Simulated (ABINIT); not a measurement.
# Ti3Al: optical-spectrum calculation (part 1 of 2)

- system: Ti3Al (P-6m2, 4 atoms in the cell)
- method: Kohn-Sham DFT of a periodic cell, PBEsol, PseudoDojo NC SR PBEsol v0.4.1 standard, no spin polarisation (ABINIT 10.8.3)

The structure derives from a Materials Project entry.

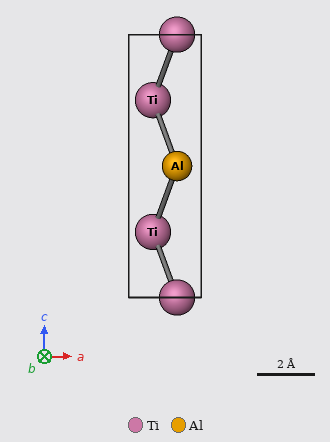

The structure (ball-and-stick view of the cell of the calculation, along the b axis). An atom can appear more than once, as a periodic image.

## The input
```
# Datasets
ndtset 3

# Pseudopotentials
pp_dirpath "./"
pseudos "Ti.upf, Al.upf"

# Structure
acell 2.9275422229 2.9275422229 9.226362 Angstrom
rprim
     1.0000000000     0.0000000000     0.0000000000
    -0.5000000000     0.8660254038     0.0000000000
     0.0000000000     0.0000000000     1.0000000000
ntypat 2
znucl 22 13
natom 4
typat 1 1 1 2
xred
            1/3            2/3   0.2494060000
            1/3            2/3   0.7505940000
            2/3            1/3            0.0
            2/3            1/3            1/2

# Plane-wave basis
ecut 38.0

# k points
ngkpt 16 16 4
nshiftk 1
shiftk 0.0 0.0 0.5
istwfk *1

# Exchange and correlation
ixc -116133

# Bands and occupations
occopt 7
tsmear 0.2 eV

# SCF cycle
nstep 80

# Output
iomode 3
prteig 0
prtebands 0

# Dataset 1: ground state
nband1 24
tolvrs1 1.0e-12
prtden1 1
prtwf1 0
kptopt1 1

# Dataset 2: empty bands at fixed density
iscf2 -3
getden2 1
nband2 36
nbdbuf2 4
tolwfr2 1.0e-12
nstep2 120
prtden2 0
kptopt2 1

# Dataset 3: wave functions and velocity matrix elements in the full zone
optdriver3 8
wfk_task3 "wfk_optics_fullbz"
getwfk3 2
nband3 32
kptopt3 1
prtevk3 1
inclvkb3 2
```

## File optic.abi
```
&FILES
 ddkfile_1 = 'runo_DS3_1_EVK.nc',
 ddkfile_2 = 'runo_DS3_2_EVK.nc',
 ddkfile_3 = 'runo_DS3_3_EVK.nc',
 wfkfile = 'runo_DS3_WFK.nc'
/
&PARAMETERS
 broadening = 0.005512,
 domega = 0.002,
 maxomega = 0.8,
 scissor = 0.000000,
 tolerance = 0.002
/
&COMPUTATIONS
 num_lin_comp = 2,
 lin_comp = 11,33,
 num_nonlin_comp = 0
/
```

Launched with:
```bash
mpirun --bind-to none -np 4 abinit run.abi > log 2>&1
optic optic.abi > optic.log 2>&1
```

## The program's output
```
.Version 10.8.3 of ABINIT
 DATASET    1 : space group P-6 m 2 (#187); Bravais hP (primitive hexag.)
================================================================================
 Values of the parameters that define the memory need for DATASET  1.
     intxc =       0    ionmov =       0      iscf =       7    lmnmax =       6
     lnmax =       6     mgfft =     100  mpssoang =       3    mqgrid =    4839
     natom =       4  nloc_mem =       1    nspden =       1   nspinor =       1
    nsppol =       1      nsym =      12    n1xccc =    2501    ntypat =       2
    occopt =       7   xclevel =       2
       mpw =        5227          nfft =      102400          nkpt =          60
================================================================================
================================================================================

 DATASET    2 : space group P-6 m 2 (#187); Bravais hP (primitive hexag.)
================================================================================
 Values of the parameters that define the memory need for DATASET  2.
     intxc =       0    ionmov =       0      iscf =      -3    lmnmax =       6
     lnmax =       6     mgfft =     100  mpssoang =       3    mqgrid =    4839
     natom =       4  nloc_mem =       1    nspden =       1   nspinor =       1
    nsppol =       1      nsym =      12    n1xccc =    2501    ntypat =       2
    occopt =       7   xclevel =       2
       mpw =        5227          nfft =      102400          nkpt =          60
================================================================================
================================================================================

 DATASET    3 : space group P-6 m 2 (#187); Bravais hP (primitive hexag.)
================================================================================
 Values of the parameters that define the memory need for DATASET  3.
     intxc =       0    ionmov =       0      iscf =       7    lmnmax =       6
     lnmax =       6     mgfft =     100  mpssoang =       3    mqgrid =    4839
     natom =       4  nloc_mem =       1    nspden =       1   nspinor =       1
    nsppol =       1      nsym =      12    n1xccc =    2501    ntypat =       2
    occopt =       7   xclevel =       2
       mpw =        5227          nfft =      102400          nkpt =          60
================================================================================
================================================================================

--------------------------------------------------------------------------------
------------- Echo of variables that govern the present computation ------------
--------------------------------------------------------------------------------
 -outvars: echo values of preprocessed input variables --------
            acell      5.5322530233E+00  5.5322530233E+00  1.7435297318E+01 Bohr
              amu      4.78800000E+01  2.69815390E+01
             ecut      3.80000000E+01 Hartree
           getden1          0
           getden2          1
           getden3          0
           getwfk1          0
           getwfk2          0
           getwfk3          2
             iscf1          7
             iscf2         -3
             iscf3          7
              ixc     -116133
           jdtset        1    2    3
                       outvar_i_n : Printing only first  50 k-points.
         kptrlatt       16    0    0      0   16    0      0    0    4
          kptrlen      6.97411893E+01
            natom           4
            nband1         24
            nband2         36
            nband3         32
           nbdbuf1          0
           nbdbuf2          4
           nbdbuf3          0
           ndtset           3
            ngfft          32      32     100
             nkpt          60
            nstep1         80
            nstep2        120
            nstep3         80
             nsym          12
           ntypat           2
                       prtocc : prtvol=0, do not print more k-points.
                       prtocc : prtvol=0, do not print more k-points.
                       prtocc : prtvol=0, do not print more k-points.
           occopt           7
        optdriver1          0
        optdriver2          0
        optdriver3          8
           prtden1          1
           prtden2          0
           prtden3          1
        prtebands           0
           prteig           0
           prtevk1          0
           prtevk2          0
           prtevk3          1
            prtwf1          0
            prtwf2          1
            prtwf3          1
            rprim      1.0000000000E+00  0.0000000000E+00  0.0000000000E+00
                      -5.0000000000E-01  8.6602540380E-01  0.0000000000E+00
                       0.0000000000E+00  0.0000000000E+00  1.0000000000E+00
           shiftk      0.00000000E+00  0.00000000E+00  5.00000000E-01
          spgroup         187
           tolvrs1     1.00000000E-12
           tolvrs2     0.00000000E+00
           tolvrs3     0.00000000E+00
           tolwfr1     0.00000000E+00
           tolwfr2     1.00000000E-12
           tolwfr3     0.00000000E+00
           tsmear      7.34986444E-03 Hartree
            typat      1  1  1  2
         wfk_task1          0
         wfk_task2          0
         wfk_task3          7
                       outvars : Printing only first  50 k-points.
           xangst     -1.5003431474E-17  1.6902172905E+00  2.3011100410E+00
                      -1.5003431474E-17  1.6902172905E+00  6.9252519590E+00
                       1.4637711115E+00  8.4510864524E-01  0.0000000000E+00
                       1.4637711115E+00  8.4510864524E-01  4.6131810000E+00
            xcart     -2.8352376434E-17  3.1940477723E+00  4.3484677630E+00
                      -2.8352376434E-17  3.1940477723E+00  1.3086829555E+01
                       2.7661265117E+00  1.5970238861E+00  0.0000000000E+00
                       2.7661265117E+00  1.5970238861E+00  8.7176486592E+00
             xred      3.3333333333E-01  6.6666666667E-01  2.4940600000E-01
                       3.3333333333E-01  6.6666666667E-01  7.5059400000E-01
                       6.6666666667E-01  3.3333333333E-01  0.0000000000E+00
                       6.6666666667E-01  3.3333333333E-01  5.0000000000E-01
            znucl       22.00000   13.00000

================================================================================

 chkinp: Checking input parameters for consistency, jdtset=   1.

 chkinp: Checking input parameters for consistency, jdtset=   2.

 chkinp: Checking input parameters for consistency, jdtset=   3.

================================================================================
== DATASET  1 ==================================================================

--- !DatasetInfo
iteration_state: {dtset: 1, }
dimensions: {natom: 4, nkpt: 60, mband: 24, nsppol: 1, nspinor: 1, nspden: 1, mpw: 5227, }
cutoff_energies: {ecut:  38.0, pawecutdg:  -1.0, }
electrons: {nelect:   3.90000000E+01, charge:   0.00000000E+00, occopt:   7.00000000E+00, tsmear:   7.34986444E-03, }
meta: {optdriver: 0, ionmov: 0, optcell: 0, iscf: 7, paral_kgb: 0, }
...

 Real(R)+Recip(G) space primitive vectors, cartesian coordinates (Bohr,Bohr^-1):
 R(1)=  5.5322530  0.0000000  0.0000000  G(1)=  0.1807582  0.1043608  0.0000000
 R(2)= -2.7661265  4.7910717  0.0000000  G(2)=  0.0000000  0.2087216  0.0000000
 R(3)=  0.0000000  0.0000000 17.4352973  G(3)=  0.0000000  0.0000000  0.0573549
 Unit cell volume ucvol=  4.6212989E+02 bohr^3
 Angles (23,13,12)=  9.00000000E+01  9.00000000E+01  1.20000000E+02 degrees

 getcut: wavevector=  0.0000  0.0000  0.0000  ngfft=  32  32 100
         ecut(hartree)=     38.000   => boxcut(ratio)=   2.06687

--- Pseudopotential description ------------------------------------------------
- pspini: atom type   1  psp file is ./Ti.upf
  22.00000  12.00000  180301                  znucl, zion, pspdat
12 -116133 2 -1 1586                          pspcod,pspxc,lmax,lloc,mmax
     nproj     2     2     2

- pspini: atom type   2  psp file is ./Al.upf
  13.00000   3.00000  180301                  znucl, zion, pspdat
12 -116133 2 -1 1876                          pspcod,pspxc,lmax,lloc,mmax
     nproj     2     2     2

   1.75471523E+03                                ecore*ucvol(ha*bohr**3)
--------------------------------------------------------------------------------

================================================================================

--- !BeginCycle
iteration_state: {dtset: 1, }
solver: {iscf: 7, nstep: 80, nline: 4, wfoptalg: 0, }
tolerances: {tolvrs: 1.00E-12, }
...

     iter   Etot(hartree)      deltaE(h)  residm     vres2
 ETOT  1  -179.85497362270    -1.799E+02 2.005E-01 6.582E+02
 ETOT  2  -179.77132927571     8.364E-02 4.116E-02 3.411E+03
 ETOT  3  -179.89668594253    -1.254E-01 1.174E-02 1.037E+04
 ETOT  4  -180.22167621263    -3.250E-01 7.484E-03 4.670E+02
 ETOT  5  -180.23996147645    -1.829E-02 3.966E-03 1.155E+01
 ETOT  6  -180.24123392269    -1.272E-03 3.450E-03 1.713E+00
 ETOT  7  -180.24160630725    -3.724E-04 2.129E-03 3.249E-01
 ETOT  8  -180.24173921938    -1.329E-04 1.965E-03 7.524E-02
 ETOT  9  -180.24179653636    -5.732E-05 1.543E-03 1.196E-02
 ETOT 10  -180.24182214948    -2.561E-05 1.174E-03 4.827E-03
 ETOT 11  -180.24183442887    -1.228E-05 9.637E-04 2.141E-03
 ETOT 12  -180.24184031627    -5.887E-06 1.067E-03 6.515E-05
 ETOT 13  -180.24184319401    -2.878E-06 7.463E-04 1.006E-03
 ETOT 14  -180.24184471749    -1.523E-06 9.021E-04 1.511E-05
 ETOT 15  -180.24184547968    -7.622E-07 9.238E-04 1.756E-04
 ETOT 16  -180.24184588822    -4.085E-07 7.375E-04 1.680E-04
 ETOT 17  -180.24184610455    -2.163E-07 9.073E-04 1.701E-04
 ETOT 18  -180.24184622421    -1.197E-07 5.042E-04 4.036E-05
 ETOT 19  -180.24184628504    -6.083E-08 5.075E-04 3.872E-05
 ETOT 20  -180.24184631367    -2.863E-08 3.617E-04 9.307E-05
 ETOT 21  -180.24184633225    -1.858E-08 3.168E-04 1.074E-04
 ETOT 22  -180.24184634540    -1.315E-08 3.186E-04 3.053E-05
 ETOT 23  -180.24184635210    -6.698E-09 1.790E-04 6.626E-06
 ETOT 24  -180.24184635531    -3.208E-09 2.686E-04 2.884E-06
 ETOT 25  -180.24184635703    -1.727E-09 1.514E-04 1.320E-07
 ETOT 26  -180.24184635795    -9.145E-10 2.163E-04 6.867E-08
 ETOT 27  -180.24184635846    -5.114E-10 1.243E-04 5.179E-08
 ETOT 28  -180.24184635875    -2.867E-10 1.659E-04 4.434E-08
 ETOT 29  -180.24184635891    -1.656E-10 9.840E-05 3.155E-08
 ETOT 30  -180.24184635900    -9.200E-11 1.206E-04 1.412E-09
 ETOT 31  -180.24184635907    -6.278E-11 7.533E-05 6.818E-11
 ETOT 32  -180.24184635909    -2.626E-11 8.279E-05 1.519E-10
 ETOT 33  -180.24184635911    -1.927E-11 5.559E-05 1.308E-10
 ETOT 34  -180.24184635913    -1.623E-11 5.362E-05 7.940E-12
 ETOT 35  -180.24184635914    -8.754E-12 3.911E-05 2.407E-11
 ETOT 36  -180.24184635913     3.041E-12 4.029E-05 1.868E-12
 ETOT 37  -180.24184635914    -5.315E-12 3.314E-05 4.228E-12
 ETOT 38  -180.24184635914    -1.080E-12 3.150E-05 4.270E-13

 At SCF step   38       vres2   =  4.27E-13 < tolvrs=  1.00E-12 =>converged.

 Cartesian components of stress tensor (hartree/bohr^3)
  sigma(1 1)=  1.21264253E-04  sigma(3 2)=  0.00000000E+00
  sigma(2 2)=  1.21264252E-04  sigma(3 1)=  0.00000000E+00
  sigma(3 3)=  1.17418713E-04  sigma(2 1)=  0.00000000E+00
```
